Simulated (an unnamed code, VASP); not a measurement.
# ScCl: VASP beside the unnamed code, part 2 of 3

One calculation is typed for both programs; each brings its own data sets and cutoff. How far apart do they land?

VASP 6.6.1 and the unnamed code.

So far: The starting structure; VASP: single point, PBEsol.

## Step 3: unnamed code: single point, PBEsol

Level of this step: the unnamed code beside VASP: Kohn-Sham DFT, plane waves, PBEsol (unnamed code).

The unnamed code runs on its default PAW (the set named soft_2) files.

The same cell, functional, mesh and smearing now go to the unnamed code, which takes its cutoff from its data sets.

Input file input.yaml:

```yaml
crystal:
  lattice:
    - [3.473, 0.0, 0.0]
    - [-1.7365, 3.007706227, 0.0]
    - [0.0, 0.0, 29.7047453333]
  atoms:
    - { symbol: Cl, position: [0.0, 0.0, 0.747515088] }
    - { symbol: Cl, position: [0.0, 0.0, 0.552212556] }
    - { symbol: Cl, position: [0.333333333, 0.666666667, 0.447787444] }
    - { symbol: Cl, position: [0.333333333, 0.666666667, 0.252484912] }
    - { symbol: Sc, position: [0.666666667, 0.333333333, 0.692155393] }
    - { symbol: Sc, position: [0.333333333, 0.666666667, 0.607572251] }
    - { symbol: Sc, position: [0.0, 0.0, 0.392427749] }
    - { symbol: Sc, position: [0.666666667, 0.333333333, 0.307844607] }
hamiltonian:
  xc: pbesol
  pseudopotentials: { kind: paw }
kpoints:
  mp_grid: { grid: [12, 12, 1] }
scf:
  occupations: { method: gaussian, width: 0.05 }
  n_extra_bands: 6
efield:
  axis: 3
  dipole_correction: true
  ramp_width: 0.04
output:
  forces: true
  eigenvalues: true
```

On the command line:

```
$ dft run input.yaml --threads 4 --pin off --max-ram 9216MiB --backend cpu --events-out ev --progress --plain --runs-dir out
```

Numbers of over 12 decimals in the logs are rounded to 6 here.

The log of the run:

```text
scf.n_extra_bands = 6 over 36 filled bands (N_el = 72.0): the run solves 42 bands
Engine: dft, x86_64-unknown-linux-gnu
Pseudopotentials: kind: paw
Pseudopotential: Cl, paw, valence charge 7, recommended cutoff 420 eV (normal), Cl.paw
Pseudopotential: Sc, paw, valence charge 11, recommended cutoff 420 eV (normal), Sc.paw
Functional definition: PBEsol
  exchange = pbesol_x
  correlation = pbesol_c
Crystal: 8 atoms, lattice volume = 310.289 Å³
Basis set: ecut = 420 eV, 6045 PW (Γ), exchange–correlation on 48×48×400 points (8 copies of the dense FFT grid, shifted against one another)
Bands: 42, of which v1, the nominal top of the filled ones, is band 36 counted from 1 (35 counted from 0)
Symmetry: 6 space group operations
k-points: 19 of 144 (time reversal used)
Non-local potential: Cl, projectors of the file, l = 0: 2, l = 1: 2, l = 2: 2
Non-local potential: Sc, projectors of the file, l = 0: 3, l = 1: 2, l = 2: 3, l = 3: 1
PAW form: soft (Blöchl's): semilocal exchange-correlation on the pseudo side does not see the compensation charge
PAW frozen core: Cl, regenerated for the run's functional, and the local potential with it (the file was generated under x = pbe(κ = 0.804, μ = 0.219515), c = pbe(β = 0.066725))
PAW frozen core: Sc, regenerated for the run's functional, and the local potential with it (the file was generated under x = pbe(κ = 0.804, μ = 0.219515), c = pbe(β = 0.066725))
PAW one-centre angular grid: Cl, 110 points (default); XC on 64 Gauss nodes
PAW one-centre angular grid: Sc, 590 points (default); XC on 64 Gauss nodes
Initial density: superposition of atomic densities (neutral atoms: chi_scale 0, normalization atom), corrected by the library's trained network
Initial wavefunctions: pseudopotential atomic-orbital guess
Functional: x = pbesol(κ = 0.804, μ = 0.123457), c = pbesol(β = 0.046)
SCF iter   1: F=—  HF=-12700.119998 eV  |F-HF|=—  |Δ(HF+E_count)|=         —  Δρ=3.71e-3  dr2=1.10e-1  ethr=1.77e-3  p=0.000 e·Å  D=1.07e-13 V/Å  ΔV_dip=-0.00 eV  dr2_dipole=5.85e-8  V_vac-E_F(+/−)=4.51/4.51 eV  ⟨swp⟩=6.2  Hψ=3250  notcnv=0
efield: sawtooth ramp at fractional position 0.9800 (placed from the atoms, in the widest stretch of the axis that holds none; the zero of the levels goes with the place), width 0.0400; the density the first Hamiltonian is built on has a dipole p = 0.000 e·Å; the dipole correction subtracts the counter field D = 1.07e-13 V/Å, which shifts the + side's vacuum level by -0.00 eV against the − side's; the planar-averaged density in the ramp window peaks in size at 1.2e-5 e/Å³
preconditioner: auto → LDOS  [metal: Δε(μ)=0.010 eV  Ē_g=7.496 eV  σ=0.050 eV  W_gap=0.12  n_scr=50 (ndim 8)  ℏωp=13.3 eV  f_vac=0.410  D(μ)=28.76/eV (n_scr^D=350)  β→1.0]
SCF iter   2: F=—  HF=-12700.109914 eV  |F-HF|=—  |Δ(HF+E_count)|=   1.01e-2  Δρ=1.88e-3  dr2=1.06e-2  ethr=1.53e-4  p=0.000 e·Å  D=5.71e-6 V/Å  ΔV_dip=-0.00 eV  dr2_dipole=8.38e-6  V_vac-E_F(+/−)=4.71/4.71 eV  ⟨swp⟩=2.0  Hψ=1386  notcnv=0  defer=14
SCF iter   3: F=—  HF=-12700.110478 eV  |F-HF|=—  |Δ(HF+E_count)|=   5.64e-4  Δρ=1.19e-3  dr2=2.85e-2  ethr=1.47e-5  p=0.000 e·Å  D=3.38e-6 V/Å  ΔV_dip=-0.00 eV  dr2_dipole=3.95e-6  V_vac-E_F(+/−)=4.70/4.70 eV  ⟨swp⟩=2.2  Hψ=1414  notcnv=0  defer=14
SCF iter   4: F=—  HF=-12700.109977 eV  |F-HF|=—  |Δ(HF+E_count)|=   5.01e-4  Δρ=7.41e-4  dr2=1.07e-2  ethr=1.47e-5  p=0.000 e·Å  D=2.08e-6 V/Å  ΔV_dip=-0.00 eV  dr2_dipole=8.02e-8  V_vac-E_F(+/−)=4.70/4.70 eV  ⟨swp⟩=1.0  Hψ=784  notcnv=0  defer=14
SCF iter   5: F=—  HF=-12700.109723 eV  |F-HF|=—  |Δ(HF+E_count)|=   2.54e-4  Δρ=5.49e-4  dr2=6.90e-3  ethr=1.47e-5  p=-0.000 e·Å  D=-9.82e-7 V/Å  ΔV_dip=0.00 eV  dr2_dipole=5.53e-9  V_vac-E_F(+/−)=4.69/4.69 eV  ⟨swp⟩=1.0  Hψ=784  notcnv=0  defer=14
SCF iter   6: F=—  HF=-12700.109591 eV  |F-HF|=—  |Δ(HF+E_count)|=   1.33e-4  Δρ=2.68e-4  dr2=1.43e-3  ethr=9.59e-6  p=-0.000 e·Å  D=-1.39e-6 V/Å  ΔV_dip=0.00 eV  dr2_dipole=9.33e-7  V_vac-E_F(+/−)=4.68/4.68 eV  ⟨swp⟩=1.0  Hψ=784  notcnv=0  defer=14
SCF iter   7: F=—  HF=-12700.109610 eV  |F-HF|=—  |Δ(HF+E_count)|=   1.94e-5  Δρ=1.48e-4  dr2=4.45e-4  ethr=1.99e-6  p=-0.000 e·Å  D=-1.75e-6 V/Å  ΔV_dip=0.00 eV  dr2_dipole=1.72e-7  V_vac-E_F(+/−)=4.68/4.68 eV  ⟨swp⟩=1.0  Hψ=784  notcnv=0  defer=14
SCF iter   8: F=—  HF=-12700.109614 eV  |F-HF|=—  |Δ(HF+E_count)|=   4.16e-6  Δρ=6.61e-5  dr2=7.35e-5  ethr=6.17e-7  p=-0.000 e·Å  D=-8.17e-7 V/Å  ΔV_dip=0.00 eV  dr2_dipole=8.96e-8  V_vac-E_F(+/−)=4.68/4.68 eV  ⟨swp⟩=1.3  Hψ=806  notcnv=0  defer=14
SCF iter   9: F=—  HF=-12700.109588 eV  |F-HF|=—  |Δ(HF+E_count)|=   2.65e-5  Δρ=2.96e-5  dr2=1.17e-5  ethr=1.02e-7  p=-0.000 e·Å  D=-1.23e-6 V/Å  ΔV_dip=0.00 eV  dr2_dipole=6.52e-10  V_vac-E_F(+/−)=4.68/4.68 eV  ⟨swp⟩=1.9  Hψ=975  notcnv=0  defer=14
SCF iter  10: F=—  HF=-12700.109592 eV  |F-HF|=—  |Δ(HF+E_count)|=   4.39e-6  Δρ=1.48e-5  dr2=1.78e-6  ethr=1.62e-8  p=0.000 e·Å  D=1.13e-7 V/Å  ΔV_dip=-0.00 eV  dr2_dipole=3.39e-9  V_vac-E_F(+/−)=4.68/4.68 eV  ⟨swp⟩=1.7  Hψ=849  notcnv=0  defer=14
SCF iter  11: F=—  HF=-12700.109593 eV  |F-HF|=—  |Δ(HF+E_count)|=   1.07e-6  Δρ=7.61e-6  dr2=1.77e-7  ethr=2.47e-9  p=-0.000 e·Å  D=-5.19e-7 V/Å  ΔV_dip=0.00 eV  dr2_dipole=1.39e-8  V_vac-E_F(+/−)=4.68/4.68 eV  ⟨swp⟩=2.3  Hψ=1059  notcnv=0  defer=14
SCF iter  12: F=-12700.109594 eV  HF=-12700.109594 eV  |F-HF|=2.08e-7  |Δ(HF+E_count)|=   3.59e-7  Δρ=3.77e-6  dr2=9.73e-8  ethr=1.39e-10  p=0.000 e·Å  D=2.10e-7 V/Å  ΔV_dip=-0.00 eV  dr2_dipole=4.47e-9  V_vac-E_F(+/−)=4.68/4.68 eV  ⟨swp⟩=8.3  Hψ=3027  notcnv=0
SCF 1 converged in 12 iterations: F = -12700.109594 eV  dr2 = 9.73e-8
  greatest PAW one-centre occupation: 0.998 electrons in one spin orbital (limit 2), on the Sc atom at site 4 (counted from 0), in its partial waves of l = 0
SCF converged after 12 iterations
Free energy (F): -12700.109594 eV
Harris-Foulkes:  -12700.109594 eV  (|F-HF|=2.08e-7)
Internal energy: -12700.071724 eV  (E = F + TS)
E sigma→0 (E₀):  -12700.090659 eV
Entropy (-TS):   -0.037870 eV (-4.734 meV/atom)
Fermi energy:    2.533781 eV
Dipole field:    D = 0.000072 V/Å  (p = 0.000124 e·Å, saw-weighted, corrected)
Work function:   Φ+ = 4.6787 eV   Φ− = 4.6809 eV
Levels:          The Fermi level and band energies are counted from a zero that moves with the ramp; work functions are not
--- Per-component energies (eV) ---
  E_band       = -1141.982197
  E_kinetic    = 1686.195766
  E_local      = -45236.632589  (includes V_loc(G=0)·N_el)
  E_nonlocal   = 448.722493
  E_hartree    = 21705.217229
  E_xc         = -837.418457
  E_vxc        = -999.923547  (∫ρ·V_xc dr)
  E_paw        = -6293.956486  (= ΣΔE_a)
  E_vpaw       = -450.754609  (= ΣTr[D̂ρ^β])
  E_aug_tail   = 0.000416  (compensation charges beyond the density's cutoff)
  E_efield     = 0.000000  (sawtooth field / dipole correction)
  E_vefield    = 0.000000  (∫n·V_field dr)
  E_ewald      = 15826.970075
  E_core_change = 0.829829  (= ΣΔE_core)
  E_smearing   = -0.037870  (= −TS)
  E_closure    = -0.000000  (closes the sum)
  Σ components = -12700.109594   (vs F -12700.109594, Δ=0.00e0)
--- Forces (eV/Å), atoms counted from 1 ---
  atom   1  Cl     0.00000000    -0.00000000    -0.37730694
  atom   2  Cl    -0.00000000     0.00000000     0.42514465
  atom   3  Cl     0.00000000    -0.00000000    -0.42510324
  atom   4  Cl    -0.00000000     0.00000000     0.37734894
  atom   5  Sc    -0.00000000     0.00000000     0.41575218
  atom   6  Sc    -0.00000000    -0.00000000    -0.42527601
  atom   7  Sc     0.00000000     0.00000000     0.42521135
  atom   8  Sc    -0.00000000    -0.00000000    -0.41583079
  max |Σ_I F_I| component: 5.99e-5 eV/Å
--- Band table (eV; the first three rows and the last of 19) ---
  k-point 0: bands = [... 32 lower, 0.4999, 0.7223, 2.5149, 2.6784, 3.9662, 3.9662, 3.9757, 3.9757, ... 2 higher]
  k-point 1: bands = [... 32 lower, 0.6130, 0.7886, 2.5408, 2.6578, 3.8082, 3.8184, 3.9867, 3.9947, ... 2 higher]
  k-point 2: bands = [... 32 lower, 0.8236, 0.9143, 2.5684, 2.5976, 3.4679, 3.4828, 4.0749, 4.0798, ... 2 higher]
  k-point 18: bands = [... 32 lower, 2.1757, 2.1757, 2.4759, 2.4771, 2.4781, 2.4781, 4.6105, 4.6953, ... 2 higher]
```

The job ended after 4 s (4 threads of Intel Xeon Platinum 8488C (Sapphire Rapids), shared host; peak memory 0.75 GiB).

In the SCF lines HF is the Harris–Foulkes energy and dr2 the Hartree energy of the density residual, in eV; the loop may stop once dr2 is under the threshold and the program's other checks hold. Hψ counts applications of the Hamiltonian.

## Step 4: Differences

Known differences besides the PAW data sets themselves: the cutoff is 420 eV in the unnamed code and 350 eV in VASP (PREC = Normal); the unnamed code makes its cores anew for this functional, VASP keeps those of its PBE data sets; VASP leaves aspherical gradient terms in its spheres out (LASPH is not set), the unnamed code keeps them. Total energies have different zeros and are not compared.

The two programs side by side:

```csv
quantity,unnamed code,VASP,difference
"work function, lower of the two faces (eV)",4.68,4.67,+0.01
"work function, higher of the two faces (eV)",4.68,4.67,+0.02
```

Forces (eV/Å; atoms numbered as in POSCAR):

```csv
atom,"unnamed code x, y, z","VASP x, y, z"
Cl1,"0.000, 0.000, -0.377","0.000, 0.000, -0.340"
Cl2,"0.000, 0.000, 0.425","0.000, 0.000, 0.388"
Cl3,"0.000, 0.000, -0.425","0.000, 0.000, -0.388"
Cl4,"0.000, 0.000, 0.377","0.000, 0.000, 0.340"
Sc5,"0.000, 0.000, 0.416","0.000, 0.000, 0.385"
Sc6,"0.000, 0.000, -0.425","0.000, 0.000, -0.394"
Sc7,"0.000, 0.000, 0.425","0.000, 0.000, 0.394"
Sc8,"0.000, 0.000, -0.416","0.000, 0.000, -0.385"
```

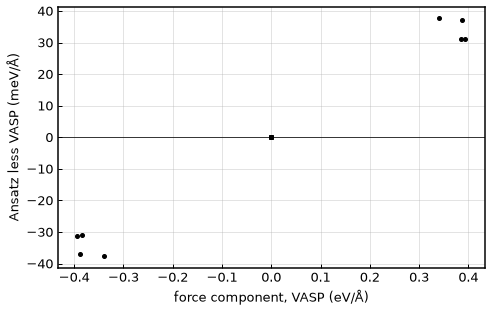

Difference of the force components against their size.

The forces differ by 20 meV/Å r.m.s., which is 9.1 % of the r.m.s. force of 0.22 eV/Å (both taken over all components).

## Step 5: Further runs

The difference is large enough to ask for its cause, so further runs change the set-up of one program at a time, as the table lists.

```csv
run,r.m.s. force difference (% of the r.m.s. force)
as above,9.1
"cores kept as stored, as VASP does, whose cores stay as stored",8.8
The unnamed code's larger PAW set (cutoff 920 eV),8.8
norm-conserving potentials (cutoff 1061 eV),9.3
```

Wall times of the further runs, in the table's order: the unnamed code 4.1 s, the unnamed code 22 s and the unnamed code 17 s, on 4 threads of Intel Xeon Platinum 8488C (Sapphire Rapids), shared host.

## Step 6: VASP: single point, LDA

A single point gives forces, pressure and levels at one fixed geometry, so differences don't come from the geometry; what else differs is listed under the comparison.

Input file INCAR:

```
SYSTEM = ScCl
PREC = Normal
ENCUT = 350
EDIFF = 1E-06
NELM = 120
ISMEAR = 0
SIGMA = 0.05
LREAL = .FALSE.
ALGO = Normal
GGA = CA
NBANDS = 44
LORBIT = 11
LWAVE = .FALSE.
LCHARG = .FALSE.
KPAR = 4
IDIPOL = 3
LDIPOL = .TRUE.
DIPOL = 0.5 0.5 0.5
LVHAR = .TRUE.
LVACPOTAV = .TRUE.
```

Input file POSCAR:

```
ScCl
1.0
    3.4730000000      0.0000000000      0.0000000000
   -1.7365000000      3.0077062270      0.0000000000
    0.0000000000      0.0000000000     29.7047453333
Cl Sc
4 4
Direct
    0.0000000000      0.0000000000      0.7475150880
    0.0000000000      0.0000000000      0.5522125560
    0.3333333330      0.6666666670      0.4477874440
    0.3333333330      0.6666666670      0.2524849120
    0.6666666670      0.3333333330      0.6921553930
    0.3333333330      0.6666666670      0.6075722510
    0.0000000000      0.0000000000      0.3924277490
    0.6666666670      0.3333333330      0.3078446070
```

Input file KPOINTS:

```
Automatic mesh
0
Gamma
9 9 1
0 0 0
```

PAW data sets: Cl and Sc_sv (PBE family, release 64).

On the command line:

```
$ mpirun -np 4 vasp_std
```

The log of the run:

```text
[banner, memory and clock lines left out]
running    4 mpi-ranks, on    1 nodes
[...]
[... a notice as in an earlier step ...]

 LDA part: xc-table for (Slater(with rela. corr.)+CA(PZ))
 , standard interpolation
 POSCAR, INCAR and KPOINTS ok, starting setup
[...]
entering main loop
       N       E                     dE             d eps       ncg     rms          rms(c)
DAV:   1     0.103135743241E+04    0.10314E+04   -0.27586E+04  1336   0.109E+03
DAV:   2     0.113397788553E+03   -0.91796E+03   -0.90288E+03  1408   0.537E+02
DAV:   3    -0.382840105532E+02   -0.15168E+03   -0.14727E+03  1816   0.204E+02
DAV:   4    -0.517223053358E+02   -0.13438E+02   -0.13274E+02  1712   0.619E+01
[...]
DAV:  23    -0.476316207119E+02   -0.84522E-05   -0.33176E-07   784   0.403E-03    0.712E-04
DAV:  24    -0.476316225562E+02   -0.18443E-05   -0.14426E-07   728   0.337E-03    0.559E-04
DAV:  25    -0.476316234228E+02   -0.86654E-06   -0.85936E-08   712   0.261E-03
 [... a notice as in an earlier step ...]

   1 F= -.47631623E+02 E0= -.47614468E+02  d E =-.343106E-01
```

From OUTCAR (step 6):

```text
  Total       -4.5363928     -4.5363928     -4.6702530      0.0000000      0.0000000      0.0000000
  in kB      -23.4236843    -23.4236843    -24.1148719      0.0000000      0.0000000      0.0000000
  external PRESSURE =     -23.6540801 kB  Pullay stress =       0.0000000 kB

 POSITION                                       TOTAL-FORCE (eV/Angst)
 -----------------------------------------------------------------------------------
      0.00000      0.00000     22.20475         0.000000      0.000000     -0.567421
      0.00000      0.00000     16.40333         0.000000     -0.000000      0.528673
     -0.00000      2.00514     13.30141        -0.000000     -0.000000     -0.528673
     -0.00000      2.00514      7.50000        -0.000000     -0.000000      0.567421
      1.73650      1.00257     20.56030         0.000000     -0.000000      0.460456
     -0.00000      2.00514     18.04778        -0.000000     -0.000000     -0.473376
      0.00000      0.00000     11.65697         0.000000     -0.000000      0.473376
      1.73650      1.00257      9.14445        -0.000000      0.000000     -0.460456
 -----------------------------------------------------------------------------------
    total drift:                                0.000005     -0.000001      0.000589

  FREE ENERGIE OF THE ION-ELECTRON SYSTEM (eV)
  ---------------------------------------------------
  free  energy   TOTEN  =       -47.6316234228 eV

  energy  without entropy=      -47.5973128490  energy(sigma->0) =      -47.61446814

[... 1 part as in an earlier step ...]

[... 2 further parts left out ...]
[key lines of the parts left out:]
E-fermi :   0.1574
```

## Step 7: unnamed code: single point, LDA

The same cell, functional (in two slightly different forms), mesh and smearing now go to the unnamed code, which takes its cutoff from its data sets.

Changes to input.yaml since step 3:

```diff
@@ -15,6 +15,6 @@
 hamiltonian:
-  xc: pbesol
+  xc: lda
   pseudopotentials: { kind: paw }
 kpoints:
-  mp_grid: { grid: [12, 12, 1] }
+  mp_grid: { grid: [9, 9, 1] }
 scf:
@@ -29 +29,5 @@
   eigenvalues: true
+  write_density: true
+  write_potential: true
+  elf: true
+  volumetric_format: npy
```

On the command line:

```
$ dft run input.yaml --threads 4 --pin off --max-ram 9216MiB --backend cpu --events-out ev --progress --plain --runs-dir out
```

The log of the run:

```text
[...]
Crystal: 8 atoms, lattice volume = 310.289 Å³
Basis set: ecut = 420 eV, 6045 PW (Γ)
Bands: 42, of which v1, the nominal top of the filled ones, is band 36 counted from 1 (35 counted from 0)
Symmetry: 6 space group operations
k-points: 12 of 81 (time reversal used)
[...]
k-point 0: bands = [... 32 lower, 0.3276, 0.5589, 2.2827, 2.4530, 3.6977, 3.6977, 3.7072, 3.7072, ... 2 higher]
  k-point 1: bands = [... 32 lower, 0.5132, 0.6667, 2.3236, 2.4145, 3.4432, 3.4548, 3.7387, 3.7458, ... 2 higher]
  k-point 2: bands = [... 32 lower, 0.8100, 0.8492, 2.3180, 2.3316, 2.9672, 2.9872, 3.7680, 3.7951, ... 2 higher]
  k-point 11: bands = [... 32 lower, 1.9623, 1.9623, 2.2659, 2.2669, 2.2678, 2.2679, 4.3461, 4.4348, ... 2 higher]
[key lines of the parts left out:]
SCF converged after 13 iterations
Free energy (F): -12543.692254 eV
Fermi energy:    2.310209 eV
Dipole field:    D = 0.000041 V/Å  (p = 0.000071 e·Å, saw-weighted, corrected)
Work function:   Φ+ = 4.9271 eV   Φ− = 4.9283 eV
```

The job ended after 3.7 s (4 threads; peak memory 0.68 GiB; 14 s of CPU time).

## Step 8: Comparison

What differs besides the data sets and the points named for the pairs above, as far as they apply: the two LDA forms differ slightly. Total energies have different zeros and are not compared.

The two programs side by side:

```csv
quantity,unnamed code,VASP,difference
"work function, lower of the two faces (eV)",4.93,4.92,+0.01
"work function, higher of the two faces (eV)",4.93,4.92,+0.01
```

Forces (eV/Å; atoms numbered as in POSCAR):

```csv
atom,"unnamed code x, y, z","VASP x, y, z"
Cl1,"0.000, 0.000, -0.615","0.000, 0.000, -0.567"
Cl2,"0.000, 0.000, 0.576","0.000, 0.000, 0.529"
Cl3,"0.000, 0.000, -0.576","0.000, 0.000, -0.529"
Cl4,"0.000, 0.000, 0.615","0.000, 0.000, 0.567"
Sc5,"0.000, 0.000, 0.500","0.000, 0.000, 0.460"
Sc6,"0.000, 0.000, -0.513","0.000, 0.000, -0.473"
Sc7,"0.000, 0.000, 0.513","0.000, 0.000, 0.473"
Sc8,"0.000, 0.000, -0.500","0.000, 0.000, -0.460"
```

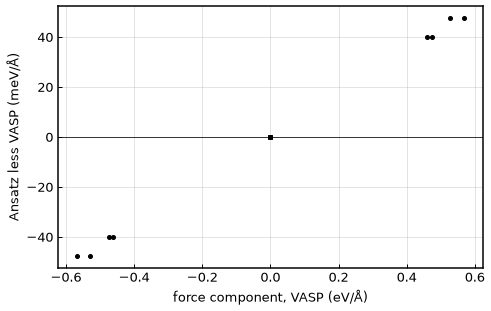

Difference of the force components against their size.

The forces differ by 25 meV/Å r.m.s., which is 8.6 % of the r.m.s. force of 0.29 eV/Å (both taken over all components).

## Step 9: What moves the difference

The difference is large enough to ask for its cause, so further runs change the set-up of one program at a time, as the table lists.

```csv
run,r.m.s. force difference (% of the r.m.s. force)
as above,8.6
"cores kept as stored, as VASP does, whose cores stay as stored",8.1
The unnamed code's larger PAW set (cutoff 920 eV),8.3
norm-conserving potentials (cutoff 1061 eV),8.7
```

Wall times of the further runs, in the table's order: the unnamed code 3.9 s, the unnamed code 11 s and the unnamed code 18 s, on 4 threads of Intel Xeon Platinum 8488C (Sapphire Rapids), shared host.

## Step 10: unnamed code: single point, RPBE

With cell and atoms fixed, the geometry can't cause a difference; cores, projectors, grids and the points listed under the comparison can.

Changes to input.yaml since step 7:

```diff
@@ -15,3 +15,3 @@
 hamiltonian:
-  xc: lda
+  xc: rpbe
   pseudopotentials: { kind: paw }
@@ -29,5 +29 @@
   eigenvalues: true
-  write_density: true
-  write_potential: true
-  elf: true
-  volumetric_format: npy
```

The log of the run:

```text
[...]
Crystal: 8 atoms, lattice volume = 310.289 Å³
Basis set: ecut = 420 eV, 6045 PW (Γ), exchange–correlation on 48×48×400 points (8 copies of the dense FFT grid, shifted against one another)
Bands: 42, of which v1, the nominal top of the filled ones, is band 36 counted from 1 (35 counted from 0)
Symmetry: 6 space group operations
[...]
k-point 0: bands = [... 32 lower, 0.6703, 0.8713, 2.7279, 2.8753, 4.1895, 4.1895, 4.1985, 4.1985, ... 2 higher]
  k-point 1: bands = [... 32 lower, 0.8401, 0.9750, 2.7623, 2.8410, 3.9312, 3.9417, 4.2275, 4.2343, ... 2 higher]
  k-point 2: bands = [... 32 lower, 1.1360, 1.1710, 2.7529, 2.7645, 3.4420, 3.4609, 4.2762, 4.3015, ... 2 higher]
  k-point 11: bands = [... 32 lower, 2.3729, 2.3729, 2.6560, 2.6570, 2.6573, 2.6573, 4.8433, 4.9144, ... 2 higher]
[key lines of the parts left out:]
SCF converged after 11 iterations
Free energy (F): -12904.556961 eV
Fermi energy:    2.735116 eV
Dipole field:    D = -0.000004 V/Å  (p = -0.000006 e·Å, saw-weighted, corrected)
Work function:   Φ+ = 4.5261 eV   Φ− = 4.5260 eV
```

The job ended after 2.6 s (4 threads; peak memory 0.69 GiB).

(Part 2 of 3 ends here.)

[Lines on the potential files, build, host, timing and source positions are cut from VASP's logs without a mark.]

[Logs are printed without paths, hosts, clocks, repeated set-up lines and the standing remarks that a program may print on its own settings, such as how far it seeks lower states.]

[Hosts, paths, dates, database ids (printed as entryN), source tags and the programs' standing remarks are cut or masked in the printed files.]
